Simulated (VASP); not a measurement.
# ScAl3: vacancies and antisites compared, part 4 of 6

Wanted: a map of the native defects of ScAl3, all in one supercell and at one level. The start is a computed cell from the Materials Project.

VASP 6.6.1, plane waves and PAW; the level of theory is named at each step.

So far. Step 5 (Reference Sc): The run ended after 6 ionic steps, 0.008 eV below its first step, once forces and stress met EDIFFG = -0.02. Step 5 (Reference Sc): Energy at zero smearing: -12.49714 eV.

## Step 6: The defect cell, 31 atoms, defect Sc vacancy

This step: PBE; plane waves and PAW (Sc_sv, Al) (VASP 6.6.1).

System of this step: Sc7Al24. The cell holds 31 atoms: 7 Sc and 24 Al. Cell: a = 8.207 Å, b = 8.207 Å, c = 8.207 Å, α = 90.0°, β = 90.0°, γ = 90.0°. It derives from ScAl3. Nearest the centre at fractional (0.000, 0.000, 0.000): Al16 at 2.90 Å, Al29 at 2.90 Å, Al28 at 2.90 Å, Al25 at 2.90 Å, Al24 at 2.90 Å, Al19 at 2.90 Å, Al18 at 2.90 Å, Al8 at 2.90 Å.

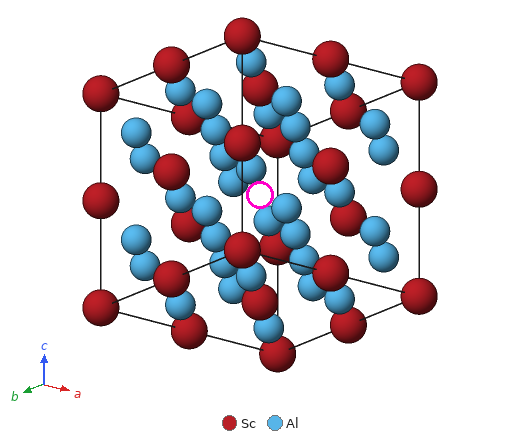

The cell of this step (scandium red, aluminium blue). A ring marks the centre wherever it is empty. Some periodic images of atoms are drawn too.

The host is treated as a metal, since its gap is under 0.3 eV or closed. The run keeps 48 symmetry operations, which cuts the number of k-points but bars distortions that break them. The atoms relax at the host's fixed cell.

Input file INCAR:

```
SYSTEM = Sc7Al24
PREC = Normal
ENCUT = 300
EDIFF = 1E-05
NELM = 120
ISMEAR = 1
SIGMA = 0.2
LREAL = Auto
ALGO = Fast
GGA = PE
NBANDS = 96
LASPH = .TRUE.
LORBIT = 11
LWAVE = .FALSE.
LCHARG = .TRUE.
KPAR = 4
NCORE = 2
IBRION = 2
NSW = 50
ISIF = 2
EDIFFG = -0.03
POTIM = 0.4
MAXMIX = 40
ISYM = 2
```

Input file POSCAR:

```
Sc7Al24
1.0
    8.2070806470      0.0000000000      0.0000000000
    0.0000000000      8.2070806470      0.0000000000
    0.0000000000      0.0000000000      8.2070806470
Sc Al
7 24
Direct
    0.0000000000      0.0000000000      0.5000000000
    0.0000000000      0.5000000000      0.0000000000
    0.0000000000      0.5000000000      0.5000000000
    0.5000000000      0.0000000000      0.0000000000
    0.5000000000      0.0000000000      0.5000000000
    0.5000000000      0.5000000000      0.0000000000
    0.5000000000      0.5000000000      0.5000000000
    0.2500000000      0.2500000000      0.0000000000
    0.2500000000      0.2500000000      0.5000000000
    0.2500000000      0.7500000000      0.0000000000
    0.2500000000      0.7500000000      0.5000000000
    0.7500000000      0.2500000000      0.0000000000
    0.7500000000      0.2500000000      0.5000000000
    0.7500000000      0.7500000000      0.0000000000
    0.7500000000      0.7500000000      0.5000000000
    0.0000000000      0.2500000000      0.2500000000
    0.0000000000      0.2500000000      0.7500000000
    0.0000000000      0.7500000000      0.2500000000
    0.0000000000      0.7500000000      0.7500000000
    0.5000000000      0.2500000000      0.2500000000
    0.5000000000      0.2500000000      0.7500000000
    0.5000000000      0.7500000000      0.2500000000
    0.5000000000      0.7500000000      0.7500000000
    0.2500000000      0.0000000000      0.2500000000
    0.2500000000      0.0000000000      0.7500000000
    0.2500000000      0.5000000000      0.2500000000
    0.2500000000      0.5000000000      0.7500000000
    0.7500000000      0.0000000000      0.2500000000
    0.7500000000      0.0000000000      0.7500000000
    0.7500000000      0.5000000000      0.2500000000
    0.7500000000      0.5000000000      0.7500000000
```

Input file KPOINTS:

```
Automatic mesh
0
Monkhorst-Pack
3 3 3
0 0 0
```

Potentials, in the order of the species: Sc_sv and Al (PBE family, release 64).

The run is started by

```sh
$ mpirun -np 8 vasp_std
```

The program printed:

```text
[banner, memory and clock lines left out]
running    8 mpi-ranks, on    1 nodes
 distrk:  each k-point on    2 cores,    4 groups
 distr:  one band on    2 cores,    1 groups

 POSCAR found type information on POSCAR ScAl
 POSCAR found :  2 types and      31 ions
 LDA part: xc-table for (Slater+PW92), standard interpolation
 POSCAR, INCAR and KPOINTS ok, starting setup
 FFT: planning ... GRIDC
 FFT: planning ... GRID_SOFT
 FFT: planning ... GRID
 WAVECAR not read
 entering main loop
       N       E                     dE             d eps       ncg     rms          rms(c)
DAV:   1     0.121325418981E+04    0.12133E+04   -0.46320E+04   952   0.900E+02
DAV:   2    -0.263097443020E+02   -0.12396E+04   -0.12142E+04   984   0.453E+02
DAV:   3    -0.143920799175E+03   -0.11761E+03   -0.11096E+03  1296   0.147E+02
DAV:   4    -0.152321388574E+03   -0.84006E+01   -0.80798E+01  1264   0.347E+01
DAV:   5    -0.152550266603E+03   -0.22888E+00   -0.22544E+00  1240   0.670E+00    0.229E+01
RMM:   6    -0.145001742770E+03    0.75485E+01   -0.19401E+01   839   0.226E+01    0.712E+00
RMM:   7    -0.146437384389E+03   -0.14356E+01   -0.28303E+01   942   0.117E+01    0.452E+00
RMM:   8    -0.145880010589E+03    0.55737E+00   -0.15831E+00   851   0.603E+00    0.441E+00
RMM:   9    -0.145593617312E+03    0.28639E+00   -0.23084E+00   900   0.423E+00    0.231E+00
RMM:  10    -0.145590411462E+03    0.32058E-02   -0.62206E-01   952   0.251E+00    0.111E+00
RMM:  11    -0.145579664867E+03    0.10747E-01   -0.43301E-02   950   0.743E-01    0.577E-01
RMM:  12    -0.145573750823E+03    0.59140E-02   -0.91658E-02   933   0.101E+00    0.184E-01
RMM:  13    -0.145573087807E+03    0.66302E-03   -0.27523E-02   856   0.851E-01    0.182E-01
RMM:  14    -0.145571498339E+03    0.15895E-02   -0.45032E-03   808   0.486E-01    0.564E-02
RMM:  15    -0.145571806832E+03   -0.30849E-03   -0.31810E-03   861   0.127E-01    0.658E-02
RMM:  16    -0.145571887925E+03   -0.81093E-04   -0.92373E-04   941   0.842E-02    0.593E-02
RMM:  17    -0.145571801728E+03    0.86197E-04   -0.23531E-04   822   0.711E-02    0.329E-02
RMM:  18    -0.145571805820E+03   -0.40916E-05   -0.17533E-04   758   0.354E-02    0.953E-03
RMM:  19    -0.145571811421E+03   -0.56010E-05   -0.44648E-05   599   0.323E-02
   1 F= -.14557181E+03 E0= -.14556098E+03  d E =-.145572E+03
 curvature:   0.00 expect dE= 0.000E+00 dE for cont linesearch  0.000E+00
 trial: gam= 0.00000 g(F)=  0.883E-01 g(S)=  0.000E+00 ort = 0.000E+00 (trialstep = 0.100E+01)
 search vector abs. value=  0.883E-01
 bond charge predicted
       N       E                     dE             d eps       ncg     rms          rms(c)
DAV:   1    -0.145650311352E+03   -0.78506E-01   -0.44329E-01   960   0.144E+00    0.275E-01
RMM:   2    -0.145663098689E+03   -0.12787E-01   -0.10410E-01   877   0.143E+00    0.476E-01
RMM:   3    -0.145652886086E+03    0.10213E-01   -0.17205E-02   829   0.804E-01    0.322E-01
RMM:   4    -0.145652122629E+03    0.76346E-03   -0.92955E-03   857   0.267E-01    0.175E-01
RMM:   5    -0.145652084188E+03    0.38442E-04   -0.31071E-03   907   0.165E-01    0.150E-01
RMM:   6    -0.145652240346E+03   -0.15616E-03   -0.36233E-04   808   0.688E-02    0.152E-01
RMM:   7    -0.145652176507E+03    0.63839E-04   -0.13077E-02  1159   0.348E-01    0.122E-01
RMM:   8    -0.145651745471E+03    0.43104E-03   -0.78405E-04   866   0.123E-01    0.704E-02
RMM:   9    -0.145651757876E+03   -0.12405E-04   -0.12667E-04   720   0.393E-02    0.571E-02
RMM:  10    -0.145651738670E+03    0.19206E-04   -0.32800E-05   561   0.338E-02    0.536E-02
RMM:  11    -0.145651709345E+03    0.29325E-04   -0.41125E-05   566   0.207E-02    0.438E-02
RMM:  12    -0.145651681790E+03    0.27555E-04   -0.29724E-05   545   0.204E-02    0.358E-02
RMM:  13    -0.145651647277E+03    0.34513E-04   -0.37942E-04   973   0.551E-02    0.899E-03
RMM:  14    -0.145651647844E+03   -0.56702E-06   -0.15750E-05   496   0.221E-02
   2 F= -.14565165E+03 E0= -.14564001E+03  d E =-.798364E-01
[...]
3 F= -.14575223E+03 E0= -.14574013E+03  d E =-.180417E+00
[...]
4 F= -.14570636E+03 E0= -.14569769E+03  d E =-.134549E+00
[...]
5 F= -.14577193E+03 E0= -.14576052E+03  d E =-.200119E+00
[...]
6 F= -.14577210E+03 E0= -.14576059E+03  d E =-.200291E+00
 curvature:  -1.90 expect dE=-0.108E-02 dE for cont linesearch -0.256E-05
 ZBRENT: accuracy reached
 trial: gam= 0.00249 g(F)=  0.565E-03 g(S)=  0.000E+00 ort = 0.345E-03 (trialstep = 0.165E+01)
 search vector abs. value=  0.567E-03
 bond charge predicted
       N       E                     dE             d eps       ncg     rms          rms(c)
DAV:   1    -0.145772795992E+03   -0.69686E-03   -0.79246E-03   856   0.207E-01    0.507E-02
RMM:   2    -0.145772878233E+03   -0.82240E-04   -0.13005E-03   848   0.144E-01    0.244E-01
RMM:   3    -0.145772761830E+03    0.11640E-03   -0.69565E-04   836   0.143E-01    0.710E-02
RMM:   4    -0.145772813816E+03   -0.51986E-04   -0.42834E-04   748   0.463E-02    0.710E-02
RMM:   5    -0.145772811396E+03    0.24192E-05   -0.60100E-05   642   0.398E-02
   7 F= -.14577281E+03 E0= -.14576124E+03  d E =-.709046E-03
 trial-energy change:   -0.000709  1 .order   -0.000670   -0.000934   -0.000406
 step:   2.9193(harm=  2.9193)  dis= 0.00278  next Energy=  -145.772928 (dE=-0.826E-03)
 reached required accuracy - stopping structural energy minimisation
```

It took 86 s on 8 MPI ranks of Intel Xeon Platinum 8488C (Sapphire Rapids), shared host; peak memory 2 GiB; 11 min of CPU time.

From OUTCAR (step 6):

```text
   k-points           NKPTS =      4   k-points in BZ     NKDIM =      4   number of bands    NBANDS=     96

   NELECT =     149.0000    total number of electrons

 E-fermi :   6.8244

 k-point     1 :       0.0000    0.0000    0.0000
  band No.  band energies     occupation
    ...
     70       6.3906      2.00891
     71       6.3906      2.00891
     72       6.8665      0.65229
     73       6.8665      0.65229
     74       6.8666      0.65229
     75       7.7471     -0.00000
     76       7.7471     -0.00000
     77       7.7471     -0.00000
     78       7.8820     -0.00000
     79       7.9463     -0.00000
    ...

  Total       -3.7032981     -3.7032981     -3.7032981      0.0000000     -0.0000000     -0.0000000
  in kB      -10.7332971    -10.7332971    -10.7332971      0.0000000     -0.0000000     -0.0000000
  external PRESSURE =     -10.7332971 kB  Pullay stress =       0.0000000 kB

 POSITION                                       TOTAL-FORCE (eV/Angst)
 -----------------------------------------------------------------------------------
      0.00000      0.00000      4.10354        -0.000000     -0.000000      0.000000
      0.00000      4.10354      0.00000        -0.000000     -0.000000      0.000000
      0.00000      4.10354      4.10354        -0.000000     -0.000000      0.000000
      4.10354      0.00000      0.00000        -0.000000     -0.000000      0.000000
      4.10354      0.00000      4.10354        -0.000000     -0.000000      0.000000
      4.10354      4.10354      0.00000        -0.000000     -0.000000      0.000000
      4.10354      4.10354      4.10354        -0.000000     -0.000000      0.000000
      2.00180      2.00180      0.00000         0.001030      0.001030      0.000000
      2.04255      2.04255      4.10354        -0.010686     -0.010686      0.000000
      2.00180      6.20528      0.00000         0.001030     -0.001030      0.000000
      2.04255      6.16454      4.10354        -0.010686      0.010686      0.000000
      6.20528      2.00180      0.00000        -0.001030      0.001030      0.000000
      6.16454      2.04255      4.10354         0.010686     -0.010686      0.000000
      6.20528      6.20528      0.00000        -0.001030     -0.001030      0.000000
      6.16454      6.16454      4.10354         0.010686      0.010686      0.000000
      0.00000      2.00180      2.00180        -0.000000      0.001030      0.001030
      0.00000      2.00180      6.20528        -0.000000      0.001030     -0.001030
      0.00000      6.20528      2.00180        -0.000000     -0.001030      0.001030
      0.00000      6.20528      6.20528        -0.000000     -0.001030     -0.001030
      4.10354      2.04255      2.04255        -0.000000     -0.010686     -0.010686
      4.10354      2.04255      6.16454        -0.000000     -0.010686      0.010686
      4.10354      6.16454      2.04255        -0.000000      0.010686     -0.010686
      4.10354      6.16454      6.16454        -0.000000      0.010686      0.010686
      2.00180      0.00000      2.00180         0.001030      0.000000      0.001030
[...]
-----------------------------------------------------------------------------------
    total drift:                               -0.000000     -0.000000      0.000000

  FREE ENERGIE OF THE ION-ELECTRON SYSTEM (eV)
  ---------------------------------------------------
  free  energy   TOTEN  =      -145.7728113963 eV

  energy  without entropy=     -145.7380925851  energy(sigma->0) =     -145.76123846

[... 7 parts as in an earlier step ...]

[... 8 further parts left out ...]
```

Step by step:

```tsv
step	energy less that of the first step (eV)	largest force (eV/Å)
1	0.0000	0.4317
2	-0.0798	0.3392
3	-0.1804	0.1436
4	-0.1345	0.2578
5	-0.2001	0.0331
6	-0.2003	0.0347
7	-0.2010	0.0151
```

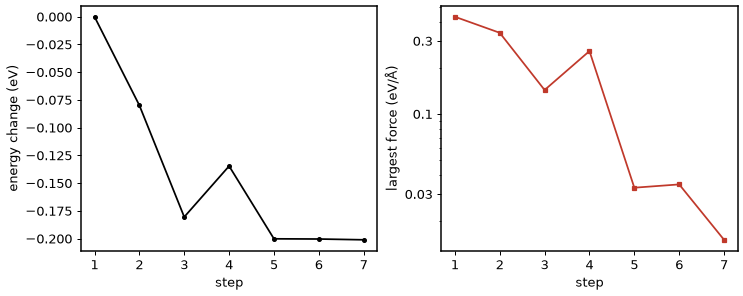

Energy and largest force along the relaxation.

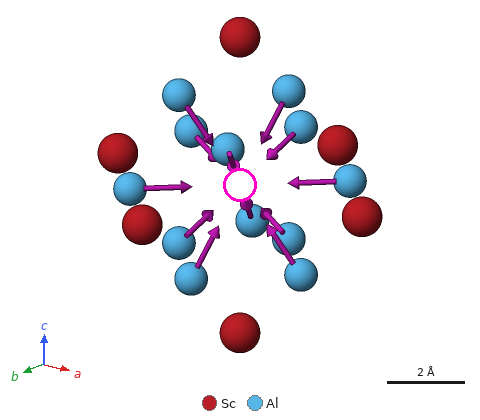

Displacements in the relaxation near the centre, exaggerated; the longest in the cell stands for 0.07 Å. A ring marks the centre wherever it is empty.

The atoms that moved most (Å):

```tsv
atom	dx	dy	dz	length
Al16	0.000	-0.050	-0.050	0.071
Al19	0.000	0.050	0.050	0.071
Al14	0.050	0.050	0.000	0.071
Al12	0.050	-0.050	0.000	0.071
Al10	-0.050	0.050	0.000	0.071
Al17	0.000	-0.050	0.050	0.071
Al8	-0.050	-0.050	0.000	0.071
Al18	0.000	0.050	-0.050	0.071
```

Final coordinates:

```xyz
31
Lattice="8.2071 0.0000 0.0000 0.0000 8.2071 0.0000 0.0000 0.0000 8.2071" Properties=species:S:1:pos:R:3 pbc="T T T"
Sc    0.0000    0.0000    4.1035
Sc    0.0000    4.1035    0.0000
Sc    0.0000    4.1035    4.1035
Sc    4.1035    0.0000    0.0000
Sc    4.1035    0.0000    4.1035
Sc    4.1035    4.1035    0.0000
Sc    4.1035    4.1035    4.1035
Al    2.0018    2.0018    0.0000
Al    2.0425    2.0425    4.1035
Al    2.0018    6.2053    0.0000
Al    2.0425    6.1645    4.1035
Al    6.2053    2.0018    0.0000
Al    6.1645    2.0425    4.1035
Al    6.2053    6.2053    0.0000
Al    6.1645    6.1645    4.1035
Al    0.0000    2.0018    2.0018
Al    0.0000    2.0018    6.2053
Al    0.0000    6.2053    2.0018
Al    0.0000    6.2053    6.2053
Al    4.1035    2.0425    2.0425
Al    4.1035    2.0425    6.1645
Al    4.1035    6.1645    2.0425
Al    4.1035    6.1645    6.1645
Al    2.0018    0.0000    2.0018
Al    2.0018    0.0000    6.2053
Al    2.0425    4.1035    2.0425
Al    2.0425    4.1035    6.1645
Al    6.2053    0.0000    2.0018
Al    6.2053    0.0000    6.2053
Al    6.1645    4.1035    2.0425
Al    6.1645    4.1035    6.1645
```

This step gave:

```
electronic cycles       : 68
electrons               : 149
free energy (TOTEN)     : -145.7728 eV
energy at zero smearing : -145.7612 eV
Fermi energy            : 6.824 eV
```

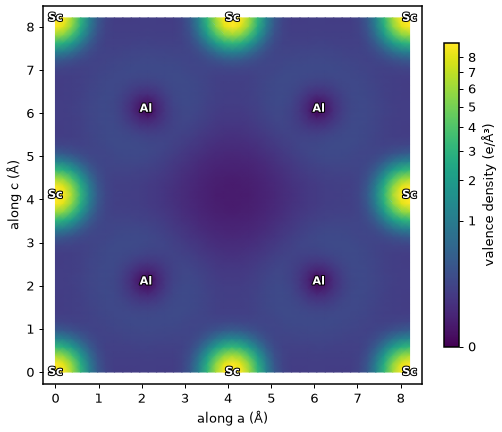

Valence density in the ac plane at fractional y = 0.000, through the centre, with atoms of Sc and Al within 0.45 Å of it. It is the smooth field of the valence electrons, not physical close to the nuclei. The colour scale is stretched toward low values.

The run ended after 7 ionic steps, 0.201 eV below its first step, once the forces on the free atoms met EDIFFG = -0.03.

The 12 first neighbours (Al) lie 2.90 Å from the site in the perfect crystal and 2.83 Å on average after the relaxation (-2.4 %).

## Step 7: This defect's formation energies, 31 atoms, defect vacancy, element Sc

This step: point defect, PBE; plane waves and PAW (VASP 6.6.1).

No new run; the numbers come from the runs before.

This step gave:

| Property | Result |
| --- | --- |
| formation energy of the neutral defect | 2.181 eV |
| host formation enthalpy | -0.4439 eV/atom |

Formation energy:

```tsv
formation energy (eV)	largest move (Å)
2.181	0.07067
```

E_f is E(defect cell) less E(perfect cell), corrected for the atoms exchanged with their references.

References, in eV an atom: Al -3.750 (crystal Fm-3m) and Sc -6.249 (crystal P6_3/mmc). They were run at the supercell's cutoff and functional, without U, and count each element from its own phase.

(Continued in part 5 of 6.)

[Lines on the potential files, build, host, timing and source positions are cut from VASP's logs without a mark.]

[Logs are printed without paths, hosts, clocks, repeated set-up lines and the standing remarks that a program may print on its own settings, such as how far it seeks lower states.]

[Hosts, paths, dates, database ids (printed as entryN), source tags and the programs' standing remarks are cut or masked in the printed files.]

[Runs that stopped without an error message from VASP are left out.]

[In band tables of VASP the shares of atoms and orbitals are scaled to a sum of 1 inside the atoms' spheres.]
